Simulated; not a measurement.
# Si3N4 (P6_3/m): V_N (site 1), q = +1, part 2 of 2

One charge state (+1) of a vacancy in Si3N4 (P6_3/m), run in a cell of 126 host atoms with 1 N taken out.

Plane-wave PAW DFT, PBEsol; relaxation and single points of a defect supercell at fixed charge in a uniform background.

So far: Set-up; Geometry, PBEsol.

## Step 2: Geometry, PBEsol (continued)

Level of this step: plane-wave PAW DFT, PBEsol; relaxation of all atoms of a defect supercell at fixed charge in a uniform background; PAW set soft_1.

Step by step:

| step | energy less that of the first step (eV) | largest force component (eV/Å) |
| --- | --- | --- |
| 1 | 0.0000 | 2.8996 |
| 2 | -3.1212 | 1.7168 |
| 3 | -4.8960 | 0.1706 |
| 4 | -4.9013 | 0.0721 |
| 5 | -4.9020 | 0.0622 |
| 6 | -4.9023 | 0.0446 |
| 7 | -4.9026 | 0.0064 |
| 8 | -4.9026 | 0.0065 |

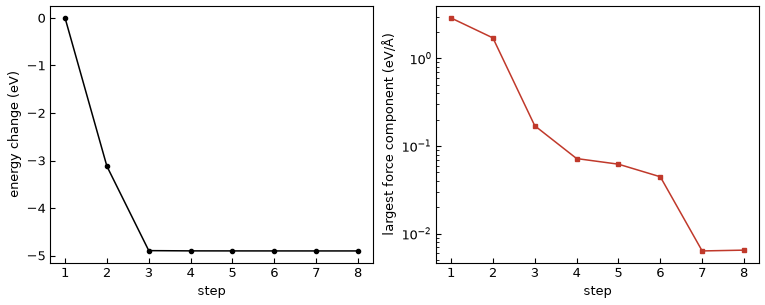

Energy and largest force along the relaxation.

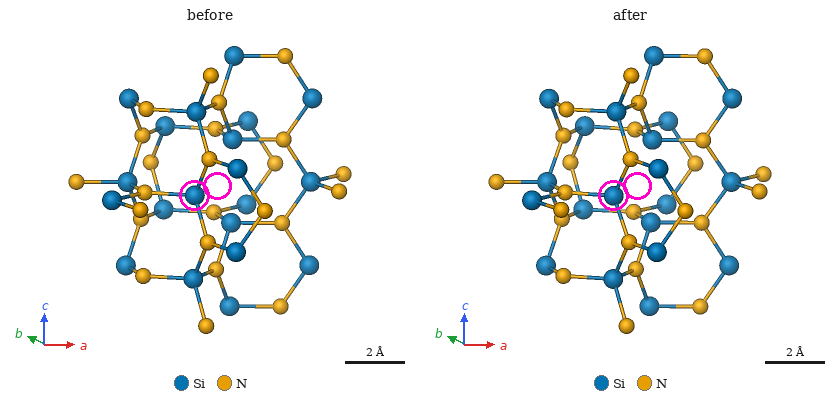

Before and after: the atoms that start within 5 Å of the centre. Si56, which moves most, is ringed if it is among them. A ring with no atom in it marks the empty centre.

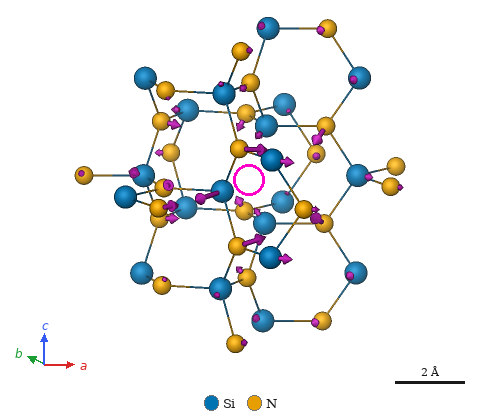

Displacements in the relaxation from the typed sites near the centre, exaggerated, the mean shift taken out; the longest in the cell stands for 0.08 Å. A ring marks the centre wherever it is empty.

The atoms that moved most (Å, from the sites as typed, ahead of the random displacement, the mean shift of all atoms taken out):

| atom | dx | dy | dz | length |
| --- | --- | --- | --- | --- |
| Si56 | 0.004 | -0.082 | 0.000 | 0.082 |
| N115 | 0.019 | 0.050 | -0.008 | 0.054 |
| N74 | 0.019 | 0.049 | 0.008 | 0.053 |
| N81 | 0.008 | -0.045 | 0.020 | 0.050 |
| N122 | 0.007 | -0.045 | -0.020 | 0.050 |
| N76 | 0.010 | 0.035 | 0.000 | 0.037 |
| Si44 | -0.028 | 0.011 | 0.000 | 0.030 |
| N62 | -0.007 | 0.029 | 0.000 | 0.030 |

The largest force component ends at 0.0065 eV/Å, within the tolerance of 0.02 eV/Å. The energy fell by 4.90 eV, counted from the randomly displaced start.

The atoms nearest to the centre after the run:

| atom | distance (Å) |
| --- | --- |
| Si59 | 1.726 |
| Si100 | 1.731 |
| Si56 | 1.821 |
| N62 | 2.759 |
| N81 | 2.776 |
| N74 | 2.778 |
| N122 | 2.780 |
| N115 | 2.781 |
| N66 | 2.834 |
| N107 | 2.837 |

## Step 3: Single point

Defect states can disperse in a cell of this size, so the energy is taken again at a 2×2×2 shifted mesh, on the relaxed structure. This run also reports how far each state near the gap is spread.

The sampling is now a 2×2×2 shifted mesh.

qp1.point/input.yaml reads:

```yaml
crystal:
  checkpoint: "../qp1.relax.run"
  host: checkpoint
total_charge: 1
basis:
  ecutwfc: 420
  xc_grid: 2
hamiltonian:
  xc: pbesol
  pseudopotentials: { kind: paw, paw: { folder: soft_1 }, xc_functional: pbe }
kpoints:
  mp_grid: { grid: [2, 2, 2], shift: [0.5, 0.5, 0.5] }
scf:
  occupations: { method: fermi_dirac, width: 0.01 }
  max_iter: 80
output:
  forces: true
  eigenvalues: true
  charged_corrections:
    epsilon: [4.29, 4.29, 4.37]
    static_epsilon: [8.29, 8.29, 8.25]
    defect_position: [0.576408, 0.453208, 0.583333]
  eigenstates: { localisation: true }
  populations: true
  band_densities: [{ bands: [v1, v1] }, { bands: [c1, c1] }]
  write_density: true
  write_potential: true
  volumetric_format: npy
checkpoint:
  read: "../qp1.relax.run"
  write: "../qp1.point.run"
  compress: false
  write_wavefunctions: false
  write_every: 100000
```

The run is started by

```console
dft run input.yaml --threads 8 --pin off --max-ram 22609MiB --backend cpu --events-out ev --progress --plain --runs-dir out
```

Numbers of over 12 decimals in the logs are rounded to 6 here.

The program printed:

```text
[...]
crystal.checkpoint: the structure is that of <dir>, a `relax` run, at its step 8: its result, under pbesol at a charge of 1 e; 125 atoms read, 0 with a starting moment; crystal.structure_sha256 for this input is
[...]
Crystal: 125 atoms, lattice volume = 1318.628 Å³
Basis set: ecut = 420 eV, 25805 PW (Γ), exchange–correlation on 180×180×120 points (8 copies of the dense FFT grid, shifted against one another)
Bands: 410, of which v1, the nominal top of the filled ones, is band 285 counted from 1 (284 counted from 0)
Symmetry: 1 space group operations
[...]
k-points: 4 of 8 (time reversal used)
[...]
SCF iter   4: F=-60590.354581 eV  HF=-60590.354581 eV  |F-HF|=1.91e-8  |Δ(HF+E_count)|=   1.50e-9  Δρ=1.32e-6  dr2=3.05e-8  ethr=1.75e-11  ⟨swp⟩=15.0  Hψ=11654  notcnv=0
SCF 1 converged in 4 iterations: F = -60590.354581 eV  dr2 = 3.05e-8
[...]
SCF converged after 4 iterations
Free energy (F): -60590.354581 eV
[...]
Internal energy: -60590.354581 eV  (E = F + TS)
E sigma→0 (E₀):  -60590.354581 eV
Fermi energy:    9.144079 eV
[...]
--- Forces (eV/Å), atoms counted from 1 ---
  atom   1  Si     0.00021191    -0.00131388    -0.00026277
  atom   2  Si     0.00232211     0.00185195     0.00006484
  [... 53 atoms left out ...]
  atom  56  Si     0.00564630    -0.00225947    -0.00239382
  [... 2 atoms left out ...]
  atom  59  Si    -0.00118609     0.00339600     0.00220992
  [... 2 atoms left out ...]
  atom  62  N     -0.00141465     0.00142971    -0.00009980
  [... 3 atoms left out ...]
  atom  66  N     -0.00574085    -0.00204165    -0.00132029
  [... 7 atoms left out ...]
  atom  74  N     -0.00270016     0.00051046    -0.00553577
  [... 6 atoms left out ...]
  atom  81  N     -0.00150618     0.00168507    -0.00638480
  [... 18 atoms left out ...]
  atom 100  Si    -0.00232871     0.00741581    -0.00076132
  [... 6 atoms left out ...]
  atom 107  N     -0.00289942    -0.00251421     0.00402601
  [... 7 atoms left out ...]
  atom 115  N     -0.00457299    -0.00391338     0.00487634
  [... 6 atoms left out ...]
  atom 122  N      0.00096540    -0.00216494     0.00351806
  [... 3 atoms left out ...]
  max |Σ_I F_I| component: 2.54e-5 eV/Å
[...]
F Makov-Payne    = n/a  (the rows are of the electrons' constant alone; dft place-levels tells what screens the charge)
[...]
--- Band table (eV) ---
[...]
[... further k-points left out ...]
--- Löwdin populations: 125 sites ---
  site symbol       q [e]
     0     Si      2.6411
     1     Si      2.6387
  [... 53 atoms left out ...]
    55     Si      2.8223
  [... 2 atoms left out ...]
    58     Si      2.9235
  [... 2 atoms left out ...]
    61      N      5.8891
  [... 3 atoms left out ...]
    65      N      5.8804
  [... 7 atoms left out ...]
    73      N      5.8697
  [... 6 atoms left out ...]
    80      N      5.8753
  [... 18 atoms left out ...]
    99     Si      2.9238
  [... 6 atoms left out ...]
   106      N      5.8805
  [... 7 atoms left out ...]
   114      N      5.8697
  [... 6 atoms left out ...]
   121      N      5.8753
  [... 3 atoms left out ...]
  spilling = 0.014091 (of n_electrons = 570.000000)
--- Band densities, each state counted as filled ---
  window                                       electrons  max residual (eV)  cut levels
  bands: [v1, v1]                               2.000000             3.0e-9           0
  bands: [c1, c1]                               2.000000             1.5e-4           0
```

Wall time 1.9 min (8 threads of Arm Neoverse V2, shared host); peak memory 9 GiB.

Under PBEsol at a 2×2×2 shifted mesh the largest force component on this structure is 0.01 eV/Å.

From eigenstates.tsv, first k-point; energies on the run's zero. The participation number counts the atoms that a state is spread over, of 125; bands count from 0.

| spin | band | energy (eV) | occupation | participation | largest share on | share |
| --- | --- | --- | --- | --- | --- | --- |
| both | 279 | 7.551 | 2.00 | 21.2 | N19 | 0.09 |
| both | 280 | 7.595 | 2.00 | 60.3 | N64 | 0.04 |
| both | 281 | 7.634 | 2.00 | 37.5 | N103 | 0.05 |
| both | 282 | 7.751 | 2.00 | 29.5 | N105 | 0.06 |
| both | 283 | 7.771 | 2.00 | 66.4 | N104 | 0.04 |
| both | 284 | 7.841 | 2.00 | 40.5 | N63 | 0.06 |
| both | 285 | 10.362 | 0.00 | 6.8 | Si100 | 0.25 |
| both | 286 | 10.483 | 0.00 | 7.2 | Si56 | 0.31 |
| both | 287 | 12.277 | 0.00 | 24.7 | Si56 | 0.11 |
| both | 288 | 12.640 | 0.00 | 106.3 | Si46 | 0.02 |
| both | 289 | 12.688 | 0.00 | 109.2 | Si52 | 0.02 |

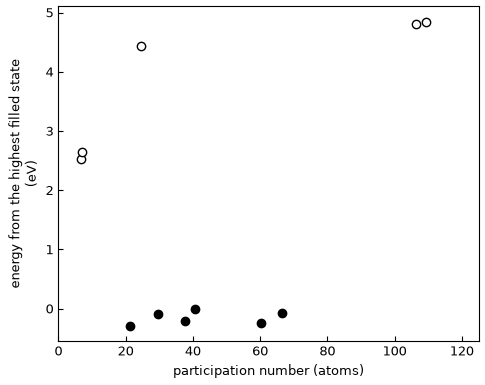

States next to the filling edge at the first k-point: energy against spread. Filled marks are occupied, open marks empty.

Under PBEsol at the first k-point of a 2×2×2 shifted mesh, the highest filled state is spread over 40 of 125 atoms, and the lowest empty one, 2.52 eV above it, is spread over 7 of 125 atoms.

Löwdin populations of the atoms near the centre, and their excess over far atoms of the same element, which can also hold differences between inequivalent host sites (the log counts sites from 0):

| atom | distance from the centre (Å) | electrons | excess |
| --- | --- | --- | --- |
| Si59 | 1.73 | 2.923 | 0.284 |
| Si100 | 1.73 | 2.924 | 0.284 |
| Si56 | 1.82 | 2.822 | 0.183 |
| N62 | 2.76 | 5.889 | -0.010 |
| N81 | 2.78 | 5.875 | -0.024 |
| N74 | 2.78 | 5.870 | -0.030 |
| N122 | 2.78 | 5.875 | -0.024 |
| N115 | 2.78 | 5.870 | -0.030 |

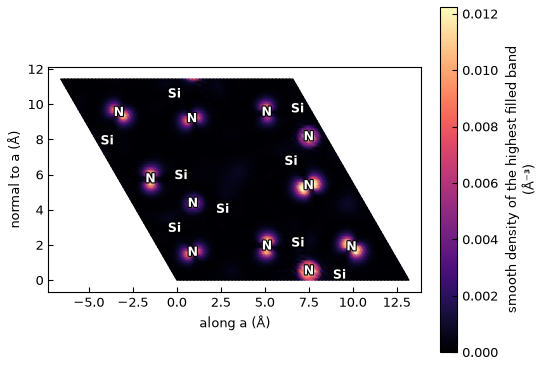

Smooth density of the highest filled band in the ab plane at fractional z = 0.583, through the centre, with atoms of Si and N within 0.45 Å of it.

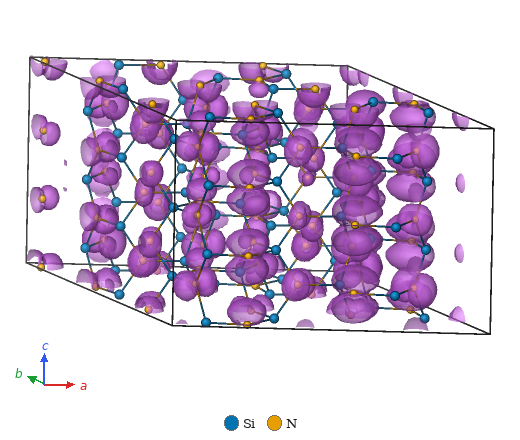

Surface of smooth density of the highest filled band = 0.0032 Å⁻³, which holds about 70 % of the integral of its size. Bonds to atoms that aren't drawn are left out.

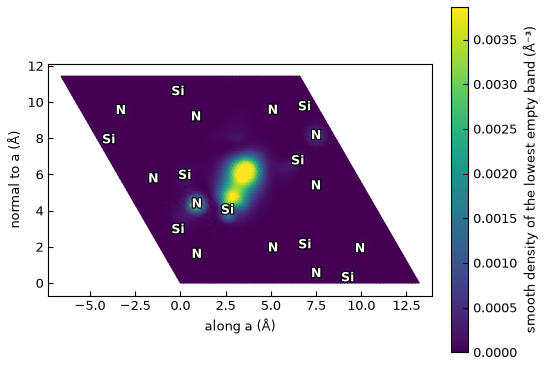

Smooth density of the lowest empty band in the ab plane at fractional z = 0.583, through the centre, with atoms of Si and N within 0.45 Å of it.

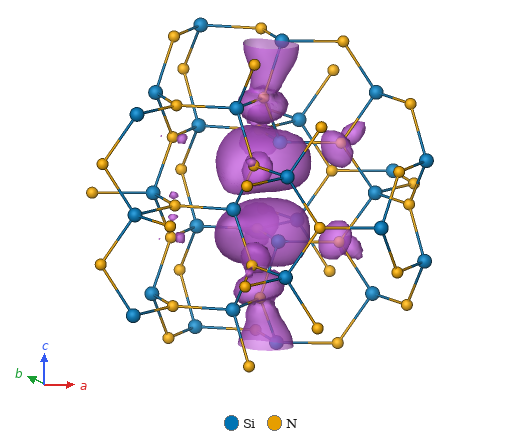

Surface of smooth density of the lowest empty band = 0.018 Å⁻³, which holds about 70 % of the integral of its size. Atoms within 5.5 Å of the centre are drawn.

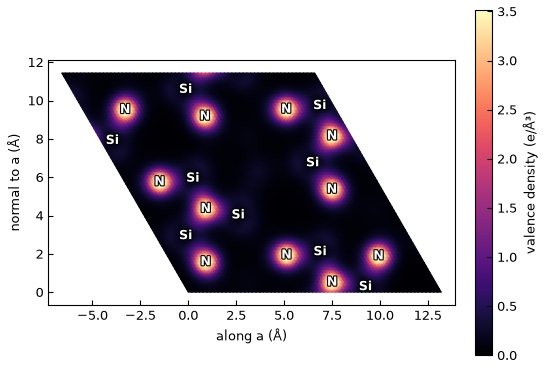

Valence density in the ab plane at fractional z = 0.583, through the centre, with atoms of Si and N within 0.45 Å of it. It is the smooth field of the valence electrons, not physical close to the nuclei.

From the caveats of place-levels on the PBEsol run of this state at a 2×2×2 shifted mesh, each cut to its opening words:

- charge +1: it parts from the run at its places by a charge that spreads by about 1.7 Å along one vector (1.5 Å or more is wide), by its potential at epsilon [4.29, 4.29, [...]

## Step 4: Results

```json
{
 "charge": "+1",
 "total moment": "none, the run has no spin polarisation",
 "energy gained in the first finished relaxation of this state as set up": "4.90 eV, from the randomly displaced start",
 "largest displacement from the ideal sites": "0.08 Å",
 "atoms nearest to the centre": "Si 1.73, Si 1.73, Si 1.82, N 2.76, N 2.78, N 2.78, N 2.78, N 2.78, N 2.83, N 2.84 Å",
 "highest filled state at the first k-point": "spread over 40 of 125 atoms",
 "lowest empty state at the first k-point": "2.52 eV above it, spread over 7 of 125 atoms"
}
```

In words: At charge +1 the cell relaxes by 4.90 eV from its start (a figure that depends in part on that start) in its first finished relaxation; after the last one (PBEsol) atoms stand up to 0.08 Å from the ideal sites; at the first k-point the highest filled state is spread over 40 of 125 atoms and the lowest empty one lies 2.52 eV above it. place-levels (PBEsol) holds charge +1 at 0 μB, and puts (+2/+1) at 0.00 eV (with band filling) and (+1/0) at 1.64 eV above the valence top, with a gap of 4.19 eV. The energy fell by 4.903 eV from the randomly displaced start; against the sites as typed, Si56 ends farthest off, by 0.08 Å, once the mean shift is taken out. Against a neutral run at the same places, place-levels reads the difference in charge as wide (1.68 Å where it is widest against the cell, wide from 1.51 Å); the carrier so read can be that of either run. What this leaves open: the images are only 8.7 Å apart; PBEsol makes the gap too small and tends to spread out bound carriers.

[Logs are printed without paths, hosts, clocks, repeated set-up lines and the standing remarks that a program may print on its own settings, such as how far it seeks lower states.]

[Hosts, paths, dates, database ids (printed as entryN), source tags and the programs' standing remarks are cut or masked in the printed files.]

[A defect's name tells the site on which it was built; relaxed atoms can leave that site.]

[For some hosts the program warned that the k-mesh of the response run may be too coarse for force constants and the static dielectric constant; such warnings are not shown here.]
